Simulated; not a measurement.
# Bands by layer and vacuum level of the (100) face of CsCl-type AlCo (slab Al4Co3), part 4 of 4

Aim: the bands that angle-resolved photoemission would see on the (100) face of CsCl-type AlCo (slab Al4Co3), and the vacuum level.

DFT, LDA, plane-wave PAW, default files, scalar-relativistic.

So far, work function, upper face (eV): step 3 (relaxing the atoms) 3.86; step 4 (bands by layer) 3.84.

## Step 5: A slab without images along the normal

Cutting the Coulomb interaction along the normal removes the images by another route.

input.yaml

```yaml
crystal:
  lattice:
    - [2.81940321, 0.0, 0.0]
    - [0.0, 2.81940321, 0.0]
    - [0.0, 0.0, 21.45820963]
  atoms:
    - { symbol: Al, position: [1.0, 1.0, 0.6936240348] }
    - { symbol: Co, position: [0.5, 0.5, 0.6341759944], spin: 2.0 }
    - { symbol: Al, position: [1.0, 1.0, 0.565695211] }
    - { symbol: Co, position: [0.5, 0.5, 0.5], spin: 2.0 }
    - { symbol: Al, position: [1.0, 1.0, 0.434304789] }
    - { symbol: Co, position: [0.5, 0.5, 0.3658240056], spin: 2.0 }
    - { symbol: Al, position: [1.0, 1.0, 0.3063759652] }
  periodic: [true, true, false]
magnetization:
  spin_polarized: true
kpoints:
  mp_grid: { grid: [14, 14, 1] }
scf:
  occupations: { method: fermi_dirac, width: 0.05 }
  n_extra_bands: 8
hamiltonian:
  xc: lda
  pseudopotentials: { kind: paw }
output:
  forces: true
  write_potential: true
  volumetric_format: []
  dos:
    projected: true
    de: 0.05
    e_range: [-30, 12]
    method: { smearing: { sigma: 0.15, scheme: gaussian } }
```

Command:

```sh
$ dft run input.yaml --threads 2 --pin off --max-ram 6144MiB --backend cpu --events-out ev --progress --plain --runs-dir out
```

Numbers of over 12 decimals in the logs are rounded to 6 here.

Log:

```text
Warning: crystal.periodic: the lattice vector that does not repeat stood 0.000° off the slab's normal, 21.458 Å along it as the deck builds it. The run solves the slab on a vector along the normal, 40.419 Å long, with every atom where it was (on the deck's vector they left 13.15 Å outside them, and the widest stretch free of ions among them is 1.47 Å). A fractional position that the run reports is one of the run's ce [...]
[...]
crystal.periodic: the lattice vector that does not repeat stood 0.000° off the slab's normal, 21.458 Å along it as the deck builds it. The run solves the slab on a vector along the normal, 40.419 Å long, with every atom where it was (on the deck's vector they left 13.15 Å outside them, and the widest stretch free of ions among them is 1.47 Å). A fractional position that the run reports is one of the run's cell, which [...]
[...]
Crystal: 7 atoms, lattice volume = 321.294 Å³
Basis set: ecut = 420 eV, 6371 PW (Γ)
Bands: 40, of which v1, the nominal top of the filled ones, is band 32 counted from 1 (31 counted from 0)
Symmetry: 16 space group operations
[...]
k-points: 36 of 196
[...]
Starting moments: Σ|m| = 6 μB on 3 of 7 sites
[...]
SCF iter   1: F=—  HF=-17240.388632 eV  |F-HF|=—  |Δ(HF+E_count)|=         —  Δρ=7.03e-2 (↑7.03e-2 ↓5.37e-2)  dr2=2.21e1  dr2_m=1.06e1  M=1.385 μB ∫|m|=1.972 μB  β_m=0.30  ethr=3.10e-3  ⟨swp⟩=17.5  Hψ=22933  notcnv=0
[...]
SCF iter  24: F=-17242.359898 eV  HF=-17242.359898 eV  |F-HF|=4.11e-10  |Δ(HF+E_count)|=  3.64e-11  Δρ=2.25e-8 (↑2.25e-8 ↓2.22e-8)  dr2=6.71e-12  dr2_m=2.55e-15  M=0.935 μB ∫|m|=1.054 μB  ethr=1.00e-12  ⟨swp⟩=5.1  Hψ=12560  notcnv=0
SCF 1 converged in 24 iterations: F = -17242.359898 eV  dr2 = 6.71e-12
[...]
Symmetry: 8 space group operations
SCF iter   1: F=—  HF=-17240.369403 eV  |F-HF|=—  |Δ(HF+E_count)|=         —  Δρ=6.47e-2 (↑6.47e-2 ↓5.92e-2)  dr2=2.20e1  dr2_m=1.04e1  M=0.507 μB ∫|m|=1.947 μB  β_m=0.30  ethr=3.10e-3  ⟨swp⟩=16.0  Hψ=22730  notcnv=0  defer=30
[...]
SCF iter  16: F=—  HF=-17242.355700 eV  |F-HF|=—  |Δ(HF+E_count)|=   3.95e-6  Δρ=3.78e-5 (↑3.78e-5 ↓2.80e-5)  dr2=4.98e-6  dr2_m=1.30e-6  M=0.002 μB ∫|m|=0.740 μB  β_m=0.68  ethr=9.62e-9  ⟨swp⟩=3.1  Hψ=6414  notcnv=0  defer=67
[...]
SCF converged after 24 iterations
[...]
Magnetization: 0.9350 μB (31.9675 up, 31.0325 down)
Absolute magnetization: 1.0553 μB (∫|ρ↑−ρ↓|, with the PAW one-centre terms)
[...]
Per-site moments (μB) at R_I (Å): [(0.00680255, 0.976310), (0.372272, 0.976310), (-0.0064139, 1.007191), (0.128530, 1.007191), (-0.0064139, 1.007191), (0.372272, 0.976310), (0.00680255, 0.976310)]
Free energy (F): -17242.359898 eV
[...]
Internal energy: -17242.319204 eV  (E = F + TS)
E sigma→0 (E₀):  -17242.339551 eV
Entropy (-TS):   -0.040694 eV (-5.813 meV/atom)
Fermi energy:    -3.842486 eV
[...]
--- Forces (eV/Å), atoms counted from 1 ---
  atom   1  Al     0.00000000    -0.00000000    -0.02713442
  atom   2  Co     0.00000000     0.00000000     0.00762487
  atom   3  Al     0.00000000     0.00000000    -0.11949380
  atom   4  Co    -0.00000000     0.00000000     0.00000000
  atom   5  Al     0.00000000     0.00000000     0.11949380
  atom   6  Co     0.00000000     0.00000000    -0.00762487
  atom   7  Al     0.00000000    -0.00000000     0.02713442
  max |Σ_I F_I| component: 3.74e-23 eV/Å
--- Band table (eV; the first three rows and the last of 72) ---
  k-point 0 ↑: bands = [... 28 lower, -4.9343, -4.9305, -4.6000, -4.3383, -4.2677, -2.9164, -1.2026, -0.2787, ... 4 higher]
  k-point 1 ↑: bands = [... 28 lower, -4.9874, -4.9410, -4.6498, -4.3115, -4.1994, -2.8294, -1.1120, -0.1877, ... 4 higher]
  k-point 2 ↑: bands = [... 28 lower, -5.1303, -4.9239, -4.7843, -4.2461, -4.0196, -2.5975, -0.9041, -0.1867, ... 4 higher]
  k-point 35 ↓: bands = [... 28 lower, -3.9737, -3.9587, -3.9497, -2.9069, -2.9069, -1.3542, -1.2792, -1.2380, ... 4 higher]
  the weakly bound empty levels are not read free of the cell's end (no_gap_told)
```

The job ended after 3.1 min (2 threads of Arm Neoverse V1, shared host; peak memory 0.93 GiB; 6.2 min of CPU time).

Numbers from this step:

| Quantity | Value |
| --- | --- |
| energy at zero smearing | -17242.3396 eV |
| Fermi energy | -3.842 eV |
| magnetization | 0.9350 μB |
| absolute magnetization | 1.055 μB |
| site moments | 0.006803, 0.3723, -0.006414, 0.1285, -0.006414, 0.3723, 0.006803 μB |
| DOS at the Fermi level | 4.968 states/eV/cell |

This run's widths, added to any smearing of the DOS itself: Gaussian 0.2 eV, Lorentzian 0.05 eV plus 0.05 an eV of depth. The intensity by binding energy, zero at the Fermi level; values in % of the maximum within 13 eV:

```csv
binding energy (eV),21.2 eV,150 eV,1486.7 eV,5414.7 eV,8047.8 eV
0,15.3,14.7,15.0,23.1,29.7
2,64.9,66.1,63.8,67.3,70.6
4,18.9,16.3,19.7,50.6,76.5
6,10.8,5.45,11.7,54.9,87.8
8,4.59,1.52,6.00,40.3,69.1
10,2.25,0.612,3.69,29.3,51.9
12,-,0.110,0.350,2.33,4.07
```

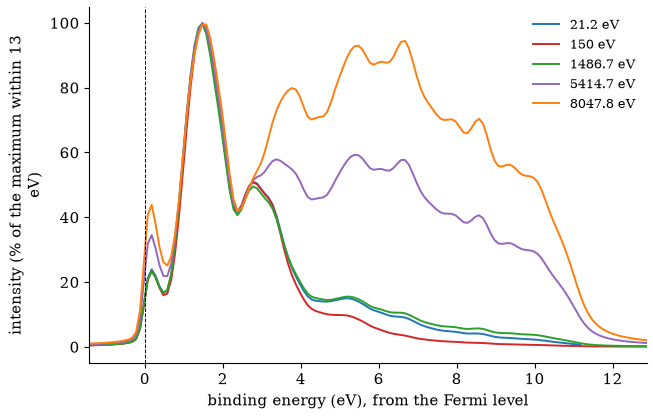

Intensity against binding energy.

From the Fermi level. The planar mean, electrostatic potential by z:

```csv
z (Å),"planar mean, electrostatic potential (eV)"
0.0,3.84
2.5,3.84
5.0,2.60
7.5,-12.3
10.0,-7.25
12.5,-6.08
15.0,-6.26
17.5,3.71
20.0,3.84
22.5,3.84
25.0,3.84
27.5,3.84
30.0,3.84
32.5,3.84
35.0,3.84
37.5,3.84
40.0,3.84
```

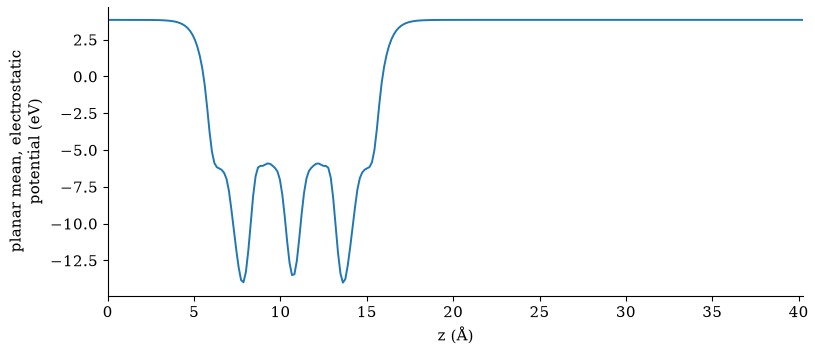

Planar mean, electrostatic potential, plotted against z.

Spectra as before, but with a recipe of its own (widths, and in some runs the light), which changes peak heights and what is resolved: Gaussian 0.2 eV, Lorentzian 0.05 eV plus 0.05 times the binding energy, linear light, analyser at 10°, emission 75° from the normal, Fermi edge at 300 K; some photon energies differ too.

Side by side:

```csv
quantity,this run,base run,difference
DOS at the Fermi level (states/eV/cell),4.9676,4.9674,2.0e-4
```

The work function move by 0.00 eV at most against the base run, so this change doesn't matter for them.

## Step 6: Summary of results

```json
{
 "work function": "3.84 eV",
 "Co 3d centre of the filled part above −10 eV, from the plotted curve, middle": "-2.04 eV"
}
```

What this shows: The Fermi level of the (100) face of CsCl-type AlCo (slab Al4Co3) lies 3.84 eV below the vacuum. Only the strongest levels a point were stored, too few to count surface states. At 21.2 eV the valence spectrum has its highest listed peaks within 10.8 eV at 1.4 eV (Co 3d) and 2.8 eV (Co 3d). At 1486.7 eV the valence spectrum has its highest listed peaks within 12.5 eV at 1.4 eV (Co 3d) and 2.8 eV (Co 3d). The shell named is the one with most of the intensity, cross sections included, not always the one with most states there. In the main run, from 1486.7 eV towards hard X-rays the Al 3s share grows by 25 points, as its cross section falls more slowly with photon energy than those of the shells it gains on. With Coulomb interaction cut along the normal, the work function stays within 0.02 eV. The state is magnetic, reached from one typed start. The structure comes from a computed Materials Project entry, not from a measurement. Small or evenly spaced maxima in the DOS and spectra can be ripples of the k-mesh or the slab's few quantum-well levels. The slab's own atoms span 8.3 Å, so bulk bands appear as a few quantum-well levels, and states of the two faces can mix.

[Logs are printed without paths, hosts, clocks, repeated set-up lines and the standing remarks that a program may print on its own settings, such as how far it seeks lower states.]

[Hosts, paths, dates, database ids (printed as entryN), source tags and the programs' standing remarks are cut or masked in the printed files.]

[Maps of the electrostatic potential energy from the program leave out the sawtooth potential of an applied field or a dipole correction, so their vacuum need not be flat; work functions include it.]
